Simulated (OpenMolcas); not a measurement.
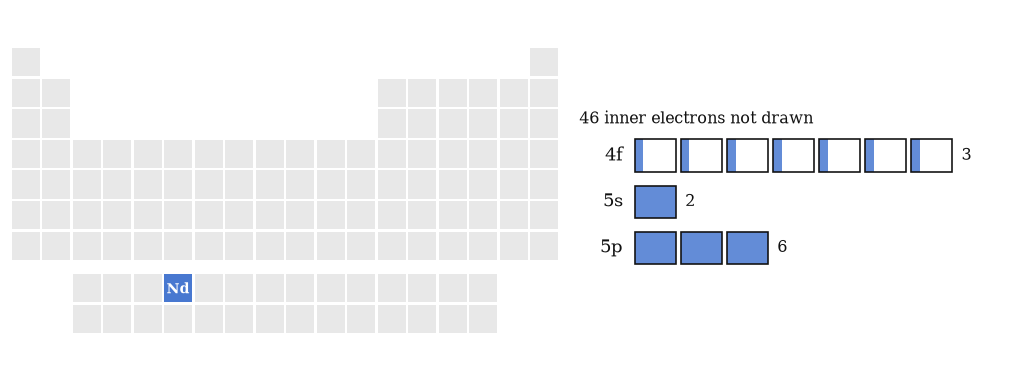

Left, the place of neodymium in the periodic table; right, the outer shells of the leading configuration of the lowest level: a box for each of the 2l + 1 orbitals, shaded by the share of the shell that is filled, with the electron count at the right.

# Run report: Nd³⁺, multiconfigurational calculation (part 1 of 2)

System: Nd³⁺, among 8 point charges of −1.5 e at 2.42 Å, cube (Oh), whose field is part of the energies.
Method: state-averaged CASSCF, active space 3 electrons in the shell 4f, basis ANO-RCC-VDZP, DKH2 scalar Hamiltonian, spin-orbit coupling by RASSI with atomic mean-field integrals (OpenMolcas).

### Input
```
&GATEWAY
Coord
1

Nd 0.0 0.0 0.0
Basis=ANO-RCC-VDZP
Group=XYZ
NoMove
AngMom=0.0 0.0 0.0
AMFI
XField
4 Angstrom 0
1.397188 1.397188 1.397188 -1.500000
1.397188 1.397188 -1.397188 -1.500000
1.397188 -1.397188 1.397188 -1.500000
1.397188 -1.397188 -1.397188 -1.500000
&SEWARD
&RASSCF
FileOrb=start.orb
Symmetry=2
Spin=4
nActEl=3 0 0
Inactive=15 12
Ras2=0 7
CIRoot=35 35 1
SDav=35
CIMx=300
Iter=120 100
PrWF=0.3
OrbListing=Nothing
MaxOrb=0
>>> COPY $Project.JobIph JOB001
&RASSCF
FileOrb=start.orb
Symmetry=2
Spin=2
nActEl=3 0 0
Inactive=15 12
Ras2=0 7
CIRoot=112 112 1
SDav=112
CIMx=300
Iter=120 100
PrWF=0.3
OrbListing=Nothing
MaxOrb=0
CIOnly
>>> COPY $Project.JobIph JOB002
&RASSI
NrOfJobIphs=2 35 89
1 2 3 4 5 6 7 8 9 10 11 12 13 14 15 16 17 18 19 20 21 22 23 24 25 26 27
28 29 30 31 32 33 34 35
1 2 3 4 5 6 7 8 9 10 11 12 13 14 15 16 17 18 19 20 21 22 23 24 25 26 27
28 29 30 31 32 33 34 35 36 37 38 39 40 41 42 43 44 45 46 47 48 49 50 51
52 53 54 55 56 57 58 59 60 61 62 63 64 65 66 67 68 69 70 71 72 73 74 75
76 77 78 79 80 81 82 83 84 85 86 87 88 89
IphNames
JOB001
JOB002
EJob
SpinOrbit
DIPRint=1.0
SOCoupling=1000.0
Subsets=2
Property=9
'ANGMOM' 1 'ANGMOM' 2 'ANGMOM' 3 'MLTPL  1' 1 'MLTPL  1' 2 'MLTPL  1' 3
'AMFI' 1 'AMFI' 2 'AMFI' 3
SOProperty=3
'ANGMOM' 1 'ANGMOM' 2 'ANGMOM' 3
```

The file start.orb holds starting orbitals from an earlier step. A driver script formed the levels outside the program, from RASSI's spin-orbit matrix and the active-space energies, averaged over the components of each term or state.

Hardware: 1 thread of Intel Xeon (Granite Rapids), 64 GiB of memory available, shared host.

Run as:
```bash
OMP_NUM_THREADS=1 MOLCAS_MEM=2252 MOLCAS_PROJECT=a pymolcas a.inp > a.log  # once for each step of the input, in one work folder
```

### The program's output (extracts)
```
--- SEWARD ---
Basis set label: ND.ANO-RCC...7S6P4D2F1G.

      Electronic valence basis set:
      ------------------
      Associated Effective Charge  60.000000 au
      Associated Actual Charge     60.000000 au
      Nuclear Model: Point charge

      Shell  nPrim  nBasis  Cartesian Spherical Contaminant
         s      25       7        X
         p      22       6        X
         d      15       4                 X
         f      11       2                 X
         g       4       1                 X
                  Relativistic Douglas-Kroll-Hess integrals:
                    - DKH order of Hamiltonian: 2
                    - DKH order of Properties : 0
                  Atomic mean-field integrals
--- RASSCF ---
Wave function specifications:
      -----------------------------

      Number of closed shell electrons          54
      Number of electrons in active shells       3
      Max number of holes in RAS1 space          0
      Max nr of electrons in RAS3 space          0
      Number of inactive orbitals               27
      Number of active orbitals                  7
      Number of secondary orbitals              34
      Spin quantum number                      1.5
      State symmetry                             2
Orbital specifications:
      -----------------------

      Symmetry species                           1   2
                                                ag  au
      Frozen orbitals                            0   0
      Inactive orbitals                         15  12
      Active orbitals                            0   7
      RAS1 orbitals                              0   0
      RAS2 orbitals                              0   7
      RAS3 orbitals                              0   0
      Secondary orbitals                        21  13
      Deleted orbitals                           0   0
      Number of basis functions                 36  32
      Number of CSFs                            35
      Number of root(s) required                35
      Iter CI   SX   CI       RASSCF       Energy    max ROT     max BLB   max BLB  Level Ln srch  Step   QN
          iter iter root      energy       change     param      element    value   shift minimum  type update
 Nr of preliminary CI iterations:   1
      Total energies have been shifted. Add                -9000.00 au
        1   1    9    0  -622.45344357    0.00E+00   8.24E-02   10  23 2 -2.06E-01*  0.35   0.00    SX    NO
        2   1    9    0  -622.53681042   -8.34E-02* -3.04E-02   14  27 1  6.45E-02*  0.61   0.00    SX    NO
        3   1    9    0  -622.54389965   -7.09E-03* -4.25E-03   10  23 2 -1.58E-02*  0.55   0.00    SX    NO
        4   1    8    0  -622.54443607   -5.36E-04* -2.37E-03   14  27 1  3.86E-03*  0.57   0.00    SX    NO
        5   1    8    0  -622.54448929   -5.32E-05* -5.59E-04   12  22 2  1.78E-03*  0.57   1.05    QN   YES
        6   1    7    0  -622.54449636   -7.07E-06*  1.59E-04   10  20 2  3.68E-04*  0.57   1.25    QN   YES
        7   1    7    0  -622.54449680   -4.38E-07* -5.94E-05   12  16 2 -1.20E-04*  0.57   1.13    QN   YES
        8   1    6    0  -622.54449684   -3.95E-08*  3.28E-05   10  23 2  5.17E-05   0.57   1.53    QN   YES
        9   1    5    0  -622.54449685   -8.43E-09  -4.52E-06   12  22 2 -8.75E-06   0.57   1.05    QN   YES
      Convergence after  9 iterations
       10   1    5    0  -622.54449685   -1.26E-10  -4.52E-06   12  22 2 -2.23E-06   0.57   1.05    QN   YES
      Natural orbitals and occupation numbers for root  1
      sym 2:   0.500472   0.198295   0.433430   0.500472   0.500472   0.433430   0.433430
      Natural orbitals and occupation numbers for root  2
      sym 2:   0.062653   0.184380   0.541732   0.432147   0.633334   0.343827   0.801927
      Natural orbitals and occupation numbers for root  3
      sym 2:   0.507225   0.114921   0.188857   0.779260   0.577259   0.374210   0.458269
::    RASSCF root number  1 Total energy:  -9622.61168497
::    RASSCF root number  2 Total energy:  -9622.61152542
::    RASSCF root number  3 Total energy:  -9622.61152542
::    RASSCF root number  4 Total energy:  -9622.61152542
::    RASSCF root number  5 Total energy:  -9622.61141371
::    RASSCF root number  6 Total energy:  -9622.61141371
::    RASSCF root number  7 Total energy:  -9622.61141371
::    RASSCF root number  8 Total energy:  -9622.61137950
::    RASSCF root number  9 Total energy:  -9622.61037946
::    RASSCF root number 10 Total energy:  -9622.61037946
::    RASSCF root number 11 Total energy:  -9622.61037946
::    RASSCF root number 12 Total energy:  -9622.61037298
::    RASSCF root number 13 Total energy:  -9622.61037298
::    RASSCF root number 14 Total energy:  -9622.54548091
::    RASSCF root number 15 Total energy:  -9622.54453182
::    RASSCF root number 16 Total energy:  -9622.54451752
::    RASSCF root number 17 Total energy:  -9622.54451752
::    RASSCF root number 18 Total energy:  -9622.54451752
::    RASSCF root number 19 Total energy:  -9622.54418990
::    RASSCF root number 20 Total energy:  -9622.54418990
::    RASSCF root number 21 Total energy:  -9622.54418990
::    RASSCF root number 22 Total energy:  -9622.50740960
::    RASSCF root number 23 Total energy:  -9622.50714740
::    RASSCF root number 24 Total energy:  -9622.50714740
::    RASSCF root number 25 Total energy:  -9622.50714740
::    RASSCF root number 26 Total energy:  -9622.50698494
::    RASSCF root number 27 Total energy:  -9622.50698494
::    RASSCF root number 28 Total energy:  -9622.50504995
::    RASSCF root number 29 Total energy:  -9622.50504995
::    RASSCF root number 30 Total energy:  -9622.50504995
--- RASSCF ---
Wave function specifications:
      -----------------------------

      Number of closed shell electrons          54
      Number of electrons in active shells       3
      Max number of holes in RAS1 space          0
      Max nr of electrons in RAS3 space          0
      Number of inactive orbitals               27
      Number of active orbitals                  7
      Number of secondary orbitals              34
      Spin quantum number                      0.5
      State symmetry                             2
Orbital specifications:
      -----------------------

      Symmetry species                           1   2
                                                ag  au
      Frozen orbitals                            0   0
      Inactive orbitals                         15  12
      Active orbitals                            0   7
      RAS1 orbitals                              0   0
      RAS2 orbitals                              0   7
      RAS3 orbitals                              0   0
      Secondary orbitals                        21  13
      Deleted orbitals                           0   0
      Number of basis functions                 36  32
      Number of CSFs                           112
      Number of root(s) required               112
      Iter CI   SX   CI       RASSCF       Energy    max ROT     max BLB   max BLB  Level Ln srch  Step   QN
          iter iter root      energy       change     param      element    value   shift minimum  type update
 Nr of preliminary CI iterations:   1
        1   1    0    0 -9622.44384646    0.00E+00   0.00E+00   16  29 2 -6.98E-03*  0.00   0.00    SX    NO
      Natural orbitals and occupation numbers for root  1
      sym 2:   0.442978   0.378202   0.409735   0.428567   0.467979   0.457397   0.415142
      Natural orbitals and occupation numbers for root  2
      sym 2:   0.426564   0.378213   0.416859   0.469312   0.441062   0.410260   0.457728
      Natural orbitals and occupation numbers for root  3
      sym 2:   0.458500   0.378402   0.473515   0.415525   0.429512   0.428479   0.416068
::    RASSCF root number  1 Total energy:  -9622.54593970
::    RASSCF root number  2 Total energy:  -9622.54593970
::    RASSCF root number  3 Total energy:  -9622.54593970
::    RASSCF root number  4 Total energy:  -9622.54582791
::    RASSCF root number  5 Total energy:  -9622.54582791
::    RASSCF root number  6 Total energy:  -9622.54538008
::    RASSCF root number  7 Total energy:  -9622.54538008
::    RASSCF root number  8 Total energy:  -9622.54538008
::    RASSCF root number  9 Total energy:  -9622.54515726
::    RASSCF root number 10 Total energy:  -9622.54515726
::    RASSCF root number 11 Total energy:  -9622.54515726
::    RASSCF root number 12 Total energy:  -9622.52416722
::    RASSCF root number 13 Total energy:  -9622.52416722
::    RASSCF root number 14 Total energy:  -9622.52416722
::    RASSCF root number 15 Total energy:  -9622.52396976
::    RASSCF root number 16 Total energy:  -9622.52396976
::    RASSCF root number 17 Total energy:  -9622.52384890
::    RASSCF root number 18 Total energy:  -9622.52384890
::    RASSCF root number 19 Total energy:  -9622.52384890
::    RASSCF root number 20 Total energy:  -9622.52371646
::    RASSCF root number 21 Total energy:  -9622.51281051
::    RASSCF root number 22 Total energy:  -9622.51281051
::    RASSCF root number 23 Total energy:  -9622.51281051
::    RASSCF root number 24 Total energy:  -9622.51253678
::    RASSCF root number 25 Total energy:  -9622.51253678
::    RASSCF root number 26 Total energy:  -9622.51245756
::    RASSCF root number 27 Total energy:  -9622.51245756
::    RASSCF root number 28 Total energy:  -9622.51245756
::    RASSCF root number 29 Total energy:  -9622.51235593
::    RASSCF root number 30 Total energy:  -9622.51151907
```

(Continued in part 2.) Outcome of the run: converged.

Cost: the OpenMolcas run behind this took 26 s (wall time) on one thread of Intel Xeon 6975P-C (Granite Rapids). The machine was shared, so the time is rough.
